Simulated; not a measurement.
**Field-gradient calculation of Si16C15N (charge +1) (part 1 of 2)**

- system: Si16C15N (defect cell, 32 atoms in the cell, total charge +1)
- method: DFT, PBE, dispersion d4, plane waves, PAW, no spin polarisation

The structure derives from an entry of the Crystallography Open Database. Figures and captions count atoms from 1; the log counts them from 0 in places.

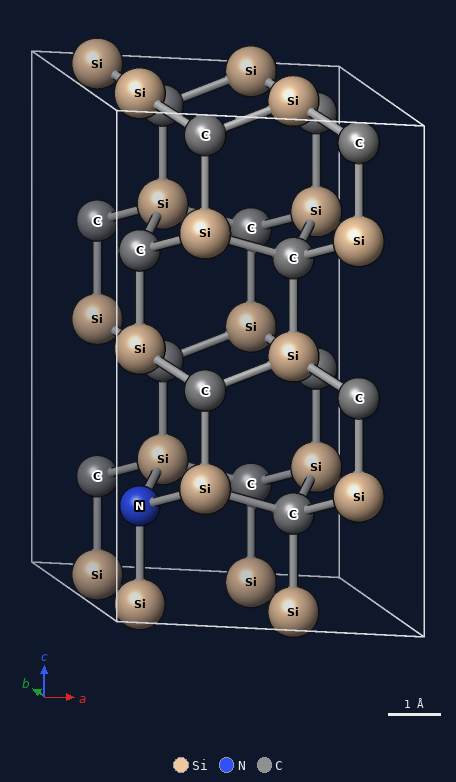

Fig. 1: The structure as given in the input (ball-and-stick view of the cell of the calculation, seen slightly off an axis).

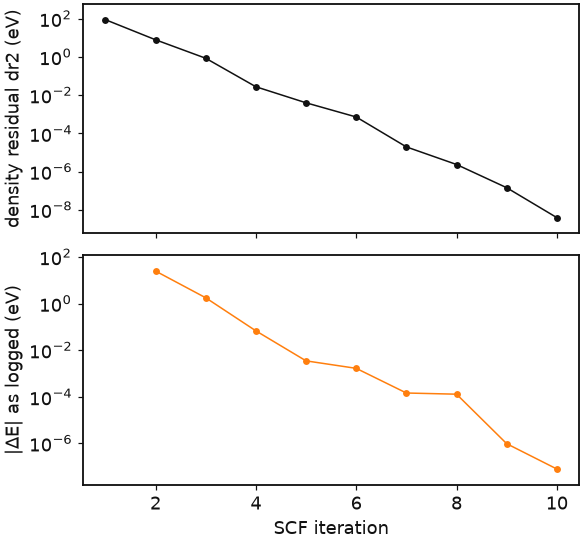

Fig. 2: Convergence of the self-consistent field: density residual dr2 and size of the energy change against the SCF iteration. The residual falls at every step.

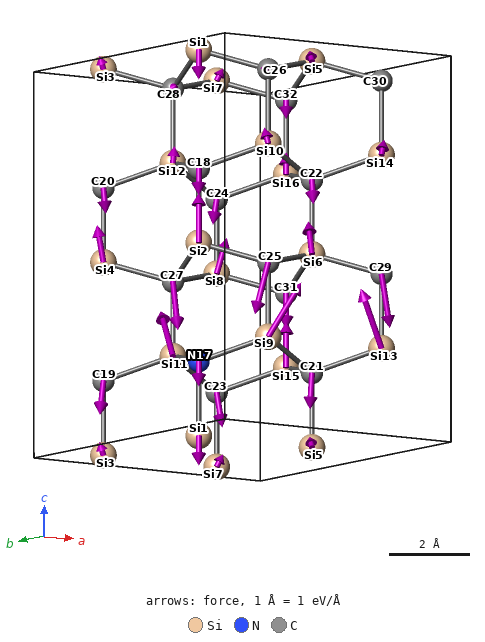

Fig. 3: Forces on the atoms as pink arrows (ball-and-stick view of the cell of the calculation, seen at an oblique angle; atoms are numbered from 1 in the order of the input). The largest act on Si9, Si11, Si13 (1.62 eV/Å); C25, C27, C29 (1.39 eV/Å); Si2 (1.30 eV/Å); Si15 (1.20 eV/Å), among others. The geometry is not a stationary point of this energy.

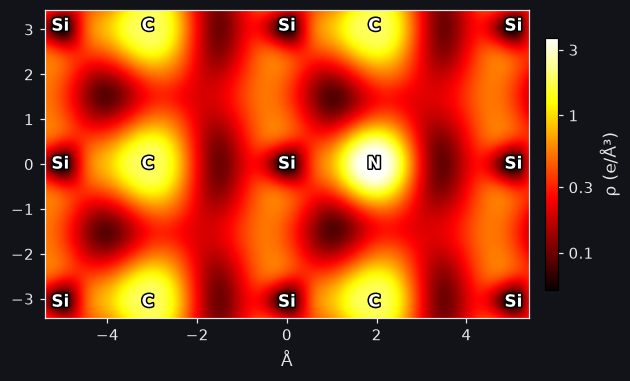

Fig. 4: Valence charge density (pseudo) on the (11̄0) plane of the calculation cell. The section cuts through Si, N and C sites. Si–N (1.94 Å): ρ at the midpoint is about 0.74 e/Å³. Si–C (1.94 Å): the density is about 0.8 e/Å³ at the midpoint. Away from the nuclei the density in this plane falls to 0.08 e/Å³ at its lowest. The fields are those of the smooth PAW valence density.

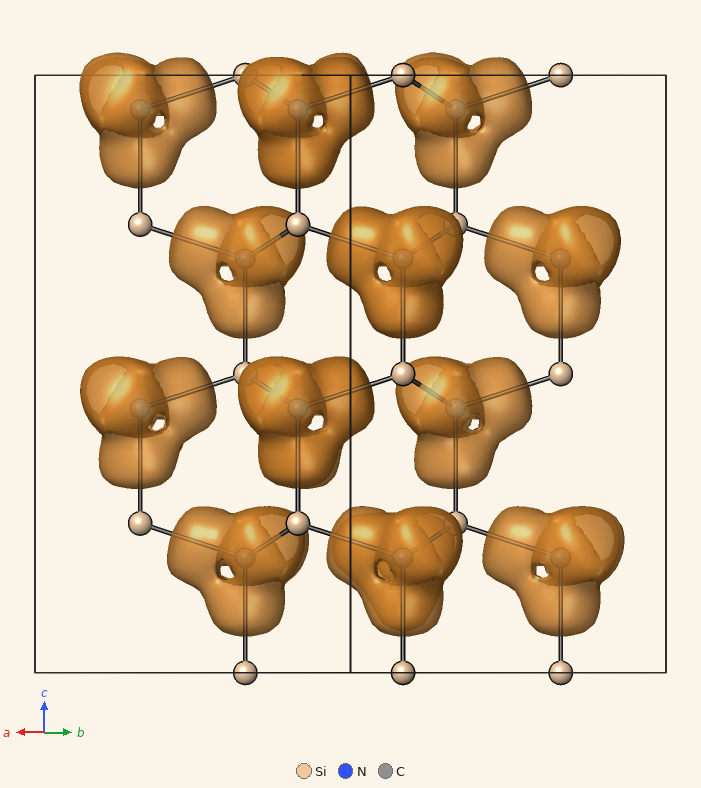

Fig. 5: Isosurface of the ELF at 0.7 (orange), seen along [110]. Only the valence region is drawn (cores and ρ < 0.01 e/Å³ removed). Sticks mark near contacts. The outline is the calculation cell. Values along the shortest contacts: Si–C (1.87 Å): the ELF peaks at about 0.95 between the atoms, as expected for localised, shared-pair bonding. Si–N (1.87 Å): the ELF peaks at about 0.90 between the atoms, which marks a shared but strongly polarised pair.

These pictures come from the run below.

## The input
```yaml
crystal:
  lattice:
    - [6.152, 0.0, 0.0]
    - [-3.076, 5.327788284, 0.0]
    - [0.0, 0.0, 10.096]
  atoms:
    - { symbol: Si, position: [0.1666666666, 0.3333333334, 0.0] }
    - { symbol: Si, position: [0.1666666666, 0.3333333334, 0.5] }
    - { symbol: Si, position: [0.1666666666, 0.8333333334, 0.0] }
    - { symbol: Si, position: [0.1666666666, 0.8333333334, 0.5] }
    - { symbol: Si, position: [0.6666666666, 0.3333333334, 0.0] }
    - { symbol: Si, position: [0.6666666666, 0.3333333334, 0.5] }
    - { symbol: Si, position: [0.6666666666, 0.8333333334, 0.0] }
    - { symbol: Si, position: [0.6666666666, 0.8333333334, 0.5] }
    - { symbol: Si, position: [0.3333333334, 0.1666666666, 0.25] }
    - { symbol: Si, position: [0.3333333334, 0.1666666666, 0.75] }
    - { symbol: Si, position: [0.3333333334, 0.6666666666, 0.25] }
    - { symbol: Si, position: [0.3333333334, 0.6666666666, 0.75] }
    - { symbol: Si, position: [0.8333333334, 0.1666666666, 0.25] }
    - { symbol: Si, position: [0.8333333334, 0.1666666666, 0.75] }
    - { symbol: Si, position: [0.8333333334, 0.6666666666, 0.25] }
    - { symbol: Si, position: [0.8333333334, 0.6666666666, 0.75] }
    - { symbol: "N", position: [0.1666666666, 0.3333333334, 0.1925] }
    - { symbol: C, position: [0.1666666666, 0.3333333334, 0.6925] }
    - { symbol: C, position: [0.1666666666, 0.8333333334, 0.1925] }
    - { symbol: C, position: [0.1666666666, 0.8333333334, 0.6925] }
    - { symbol: C, position: [0.6666666666, 0.3333333334, 0.1925] }
    - { symbol: C, position: [0.6666666666, 0.3333333334, 0.6925] }
    - { symbol: C, position: [0.6666666666, 0.8333333334, 0.1925] }
    - { symbol: C, position: [0.6666666666, 0.8333333334, 0.6925] }
    - { symbol: C, position: [0.3333333334, 0.1666666666, 0.4425] }
    - { symbol: C, position: [0.3333333334, 0.1666666666, 0.9425] }
    - { symbol: C, position: [0.3333333334, 0.6666666666, 0.4425] }
    - { symbol: C, position: [0.3333333334, 0.6666666666, 0.9425] }
    - { symbol: C, position: [0.8333333334, 0.1666666666, 0.4425] }
    - { symbol: C, position: [0.8333333334, 0.1666666666, 0.9425] }
    - { symbol: C, position: [0.8333333334, 0.6666666666, 0.4425] }
    - { symbol: C, position: [0.8333333334, 0.6666666666, 0.9425] }
total_charge: 1
kpoints:
  mp_grid: { grid: [4, 4, 2] }
scf:
  occupations: { method: fermi_dirac, width: 0.01 }
  initial_density: { chi_scale: 0.1 }
hamiltonian:
  xc: pbe
  pseudopotentials: { kind: paw }
  dispersion: d4
output:
  forces: true
  stress: true
  populations: true
  efg:
    quadrupole_moments_barn: { "N": 0.02044 }
    contact_densities: true
  write_density: true
  write_potential: true
  elf: true
  volumetric_format: npy
```

Launch command:
```bash
dft run input.yaml --threads 1 --pin off --max-ram 3072MiB --backend cpu --events-out ev --progress --plain --runs-dir out
```

## What the program printed
```
Engine: dft, aarch64-unknown-linux-gnu
Pseudopotentials: kind: paw
Pseudopotential: Si, paw, valence charge 4, recommended cutoff 420 eV (normal), Si.paw
Pseudopotential: N, paw, valence charge 5, recommended cutoff 420 eV (normal), N.paw
Pseudopotential: C, paw, valence charge 4, recommended cutoff 420 eV (normal), C.paw
Functional definition: PBE
  parameter kappa = 0.804
  parameter beta = 0.06672455060314922
  exchange = pbe_x(kappa = kappa, mu = beta*pi^2/3)
  correlation = pbe_c(beta = beta)
Crystal: 32 atoms, lattice volume = 330.912 Å³
Basis set: ecut = 420 eV, 6459 PW (Γ), exchange–correlation on 90×90×144 points (8 copies of the dense FFT grid, shifted against one another)
Bands: 96, of which v1, the nominal top of the filled ones, is band 64 counted from 1 (63 counted from 0)
Symmetry: 6 space group operations
Space group: P3m1 (ITA 156), of the structure as read, at distance tolerance 6.9e-5 Å
k-points: 8 of 32 (time reversal used)
Non-local potential: Si, projectors of the file, l = 0: 2, l = 1: 2, l = 2: 2
Non-local potential: N, projectors of the file, l = 0: 2, l = 1: 2, l = 2: 1
Non-local potential: C, projectors of the file, l = 0: 2, l = 1: 2, l = 2: 1
PAW form: soft (Blöchl's): semilocal exchange-correlation on the pseudo side does not see the compensation charge
PAW one-centre angular grid: Si, 110 points (default); XC on 64 Gauss nodes
PAW one-centre angular grid: N, 110 points (default); XC on 64 Gauss nodes
PAW one-centre angular grid: C, 110 points (default); XC on 64 Gauss nodes
Initial density: superposition of atomic densities (chi_scale 0.1, normalization cell, long waves kept (reshape's long-wave potential 0.32 eV rms))
Initial wavefunctions: pseudopotential atomic-orbital guess
Functional: x = pbe(κ = 0.804, μ = 0.2195149727645171), c = pbe(β = 0.06672455060314922)
SCF iter   1: F=—  HF=-14376.115276 eV  |F-HF|=—  |Δ(HF+E_count)|=         —  Δρ=1.45e-1  dr2=8.97e1  ethr=3.10e-3  ⟨swp⟩=6.1  Hψ=3369  notcnv=0  defer=93
preconditioner: auto → Resta (q_TF=auto, 2.329 Å⁻¹)  ε∞=4.2  [insulator: Δε(μ)=4.445 eV  Ē_g=12.836 eV  σ=0.010 eV  W_gap=1.00  n_scr=66 (ndim 8)  ℏωp=23.1 eV  f_vac=0.000  D(μ)=0.00/eV (n_scr^D=0)  ε∞_Penn≈4.2]
SCF iter   2: F=—  HF=-14351.081552 eV  |F-HF|=—  |Δ(HF+E_count)|=    2.50e1  Δρ=4.75e-2  dr2=7.95e0  ethr=3.10e-3  ⟨swp⟩=3.9  Hψ=1624  notcnv=0  defer=195
SCF iter   3: F=—  HF=-14349.305398 eV  |F-HF|=—  |Δ(HF+E_count)|=    1.78e0  Δρ=1.90e-2  dr2=8.57e-1  ethr=3.10e-3  ⟨swp⟩=3.2  Hψ=1284  notcnv=0  defer=195
SCF iter   4: F=—  HF=-14349.237745 eV  |F-HF|=—  |Δ(HF+E_count)|=   6.77e-2  Δρ=2.64e-3  dr2=2.76e-2  ethr=6.70e-4  ⟨swp⟩=3.4  Hψ=1130  notcnv=0  defer=195
SCF iter   5: F=—  HF=-14349.241229 eV  |F-HF|=—  |Δ(HF+E_count)|=   3.48e-3  Δρ=1.17e-3  dr2=3.99e-3  ethr=2.16e-5  ⟨swp⟩=3.5  Hψ=1328  notcnv=0  defer=196
SCF iter   6: F=—  HF=-14349.242893 eV  |F-HF|=—  |Δ(HF+E_count)|=   1.66e-3  Δρ=4.47e-4  dr2=7.22e-4  ethr=3.12e-6  ⟨swp⟩=3.0  Hψ=1176  notcnv=0  defer=196
SCF iter   7: F=—  HF=-14349.243039 eV  |F-HF|=—  |Δ(HF+E_count)|=   1.45e-4  Δρ=8.90e-5  dr2=1.96e-5  ethr=5.64e-7  ⟨swp⟩=2.0  Hψ=1126  notcnv=0  defer=196
SCF iter   8: F=—  HF=-14349.243168 eV  |F-HF|=—  |Δ(HF+E_count)|=   1.29e-4  Δρ=2.69e-5  dr2=2.35e-6  ethr=1.53e-8  ⟨swp⟩=2.0  Hψ=1220  notcnv=0  defer=196
SCF iter   9: F=—  HF=-14349.243169 eV  |F-HF|=—  |Δ(HF+E_count)|=   9.64e-7  Δρ=6.46e-6  dr2=1.43e-7  ethr=1.84e-9  ⟨swp⟩=2.0  Hψ=1076  notcnv=0  defer=196
SCF iter  10: F=-14349.243169 eV  HF=-14349.243169 eV  |F-HF|=3.37e-9  |Δ(HF+E_count)|=   7.89e-8  Δρ=1.19e-6  dr2=3.88e-9  ethr=7.81e-11  ⟨swp⟩=19.4  Hψ=6664  notcnv=0
SCF 1 converged in 10 iterations: F = -14349.243169 eV  dr2 = 3.88e-9
  greatest PAW one-centre occupation: 0.786 electrons in one spin orbital (limit 2), on the N atom at site 16 (counted from 0), in its partial waves of l = 0
SCF converged after 10 iterations
Free energy (F): -14349.243169 eV
Harris-Foulkes:  -14349.243169 eV  (|F-HF|=3.37e-9)
Internal energy: -14349.243169 eV  (E = F + TS)
E sigma→0 (E₀):  -14349.243169 eV
Fermi energy:    10.647360 eV
--- Per-component energies (eV) ---
  E_band       = 444.447583
  E_kinetic    = 2194.120543
  E_local      = -1807.117994  (includes V_loc(G=0)·N_el)
  E_nonlocal   = 841.999109
  E_hartree    = 562.923295
  E_xc         = -1688.464731
  E_vxc        = -1751.763402  (∫ρ·V_xc dr)
  E_paw        = -9820.101303  (= ΣΔE_a)
  E_vpaw       = -158.637315  (= ΣTr[D̂ρ^β])
  E_aug_tail   = 0.000311  (compensation charges beyond the density's cutoff)
  E_ewald      = -4622.247005
  E_disp       = -10.355394  (pairwise vdW)
  E_smearing   = -0.000000  (= −TS)
  E_closure    = 0.000000  (closes the sum)
  E_deformation_potential = 18.042924  (in the stress; not in F)
  Σ components = -14349.243169   (vs F -14349.243169, Δ=0.00e0)
--- Forces (eV/Å), atoms counted from 1 ---
  atom   1  Si     0.00000000    -0.00000000    -0.77711442
  atom   2  Si    -0.00000000    -0.00000000     1.30079423
  atom   3  Si    -0.13999389    -0.08082551     0.31331211
  atom   4  Si    -0.22446304    -0.12959380     0.92135261
  atom   5  Si    -0.00000000     0.16165101     0.31331211
  atom   6  Si    -0.00000000     0.25918759     0.92135261
  atom   7  Si     0.13999389    -0.08082551     0.31331211
  atom   8  Si     0.22446304    -0.12959380     0.92135261
  atom   9  Si     0.72884864    -0.42080096     1.38114764
  atom  10  Si    -0.09060522     0.05231095     0.42246355
  atom  11  Si     0.00000000     0.84160192     1.38114764
  atom  12  Si     0.00000000    -0.10462189     0.42246355
  atom  13  Si    -0.72884864    -0.42080096     1.38114764
  atom  14  Si     0.09060522     0.05231095     0.42246355
  atom  15  Si     0.00000000     0.00000000     1.20028907
  atom  16  Si    -0.00000000     0.00000000     0.58334535
  atom  17  N      0.00000000    -0.00000000    -0.65503664
  atom  18  C      0.00000000    -0.00000000    -0.69971485
  atom  19  C     -0.12377930    -0.07146401    -0.91843605
  atom  20  C      0.08368210     0.04831388    -0.65767713
  atom  21  C      0.00000000     0.14292803    -0.91843605
  atom  22  C      0.00000000    -0.09662777    -0.65767713
  atom  23  C      0.12377930    -0.07146401    -0.91843605
  atom  24  C     -0.08368210     0.04831388    -0.65767713
  atom  25  C     -0.29498526     0.17030982    -1.34729082
  atom  26  C     -0.17122535     0.09885700     0.03987380
  atom  27  C     -0.00000000    -0.34061964    -1.34729082
  atom  28  C     -0.00000000    -0.19771401     0.03987380
  atom  29  C      0.29498526     0.17030982    -1.34729082
  atom  30  C      0.17122535     0.09885700     0.03987380
  atom  31  C      0.00000000     0.00000000    -0.92804535
  atom  32  C     -0.00000000     0.00000000    -0.48876506
  max |Σ_I F_I| component: 1.06e-5 eV/Å
--- Stress (GPa, compression-positive) ---
        2.013028       0.000000      -0.000000
        0.000000       2.013028       0.000000
       -0.000000       0.000000      -2.894631
  P = ⅓ Tr σ = 0.3771 GPa (3.771 kbar)
--- PAW observables at the nuclei: V_zz in 10²¹ V/m², potentials from the cell's mean, atoms counted from 1 ---
  atom   1  Si V_zz =    +7.026194   η = 0.0000   by run symmetry: allowed
            electrostatic potential = -1361.448505 V   contact ρ = 12807.688592 e/Å³
  atom   2  Si V_zz =    +1.254394   η = 0.0000   by run symmetry: allowed
            electrostatic potential = -1362.273613 V   contact ρ = 12806.831074 e/Å³
  atom   3  Si V_zz =    +2.144694   η = 0.0977   by run symmetry: allowed
            electrostatic potential = -1362.218927 V   contact ρ = 12806.955600 e/Å³
  atom   4  Si V_zz =    +1.354597   η = 0.1781   by run symmetry: allowed
            electrostatic potential = -1362.307656 V   contact ρ = 12806.935650 e/Å³
  atom   5  Si V_zz =    +2.144694   η = 0.0977   by run symmetry: allowed
            electrostatic potential = -1362.218927 V   contact ρ = 12806.955600 e/Å³
  atom   6  Si V_zz =    +1.354597   η = 0.1781   by run symmetry: allowed
            electrostatic potential = -1362.307656 V   contact ρ = 12806.935650 e/Å³
  atom   7  Si V_zz =    +2.144694   η = 0.0977   by run symmetry: allowed
            electrostatic potential = -1362.218927 V   contact ρ = 12806.955600 e/Å³
  atom   8  Si V_zz =    +1.354597   η = 0.1781   by run symmetry: allowed
            electrostatic potential = -1362.307656 V   contact ρ = 12806.935650 e/Å³
  atom   9  Si V_zz =    +4.495281   η = 0.2799   by run symmetry: allowed
            electrostatic potential = -1361.085101 V   contact ρ = 12807.088620 e/Å³
  atom  10  Si V_zz =    +2.348574   η = 0.0198   by run symmetry: allowed
            electrostatic potential = -1362.396511 V   contact ρ = 12806.958718 e/Å³
  atom  11  Si V_zz =    +4.495281   η = 0.2799   by run symmetry: allowed
            electrostatic potential = -1361.085101 V   contact ρ = 12807.088619 e/Å³
  atom  12  Si V_zz =    +2.348574   η = 0.0198   by run symmetry: allowed
            electrostatic potential = -1362.396511 V   contact ρ = 12806.958718 e/Å³
  atom  13  Si V_zz =    +4.495281   η = 0.2799   by run symmetry: allowed
            electrostatic potential = -1361.085101 V   contact ρ = 12807.088620 e/Å³
  atom  14  Si V_zz =    +2.348574   η = 0.0198   by run symmetry: allowed
            electrostatic potential = -1362.396511 V   contact ρ = 12806.958718 e/Å³
  atom  15  Si V_zz =    +1.102318   η = 0.0000   by run symmetry: allowed
            electrostatic potential = -1362.029636 V   contact ρ = 12806.817928 e/Å³
  atom  16  Si V_zz =    +1.900107   η = 0.0000   by run symmetry: allowed
            electrostatic potential = -1362.455489 V   contact ρ = 12806.935473 e/Å³
  atom  17  N  V_zz =    -0.533142   η = 0.0000   by run symmetry: allowed   C_q = -0.2635 MHz
            electrostatic potential = -515.265076 V   contact ρ = 1413.151064 e/Å³
  atom  18  C  V_zz =    +0.380483   η = 0.0000   by run symmetry: allowed
            electrostatic potential = -418.982319 V   contact ρ = 866.877399 e/Å³
  atom  19  C  V_zz =    +0.659077   η = 0.1602   by run symmetry: allowed
            electrostatic potential = -418.354127 V   contact ρ = 866.877533 e/Å³
  atom  20  C  V_zz =    +0.436163   η = 0.0642   by run symmetry: allowed
            electrostatic potential = -418.952092 V   contact ρ = 866.886514 e/Å³
  atom  21  C  V_zz =    +0.659077   η = 0.1602   by run symmetry: allowed
            electrostatic potential = -418.354127 V   contact ρ = 866.877533 e/Å³
  atom  22  C  V_zz =    +0.436163   η = 0.0642   by run symmetry: allowed
            electrostatic potential = -418.952092 V   contact ρ = 866.886514 e/Å³
  atom  23  C  V_zz =    +0.659077   η = 0.1602   by run symmetry: allowed
            electrostatic potential = -418.354127 V   contact ρ = 866.877533 e/Å³
  atom  24  C  V_zz =    +0.436163   η = 0.0642   by run symmetry: allowed
            electrostatic potential = -418.952092 V   contact ρ = 866.886514 e/Å³
  atom  25  C  V_zz =    +0.732645   η = 0.1893   by run symmetry: allowed
```

The run behind this (32 atoms in its input) took 50 s (wall time) on one thread of Arm Neoverse V1, with a peak memory of 0.61 GiB. The host was shared, so the time is rough. The program was a development build.
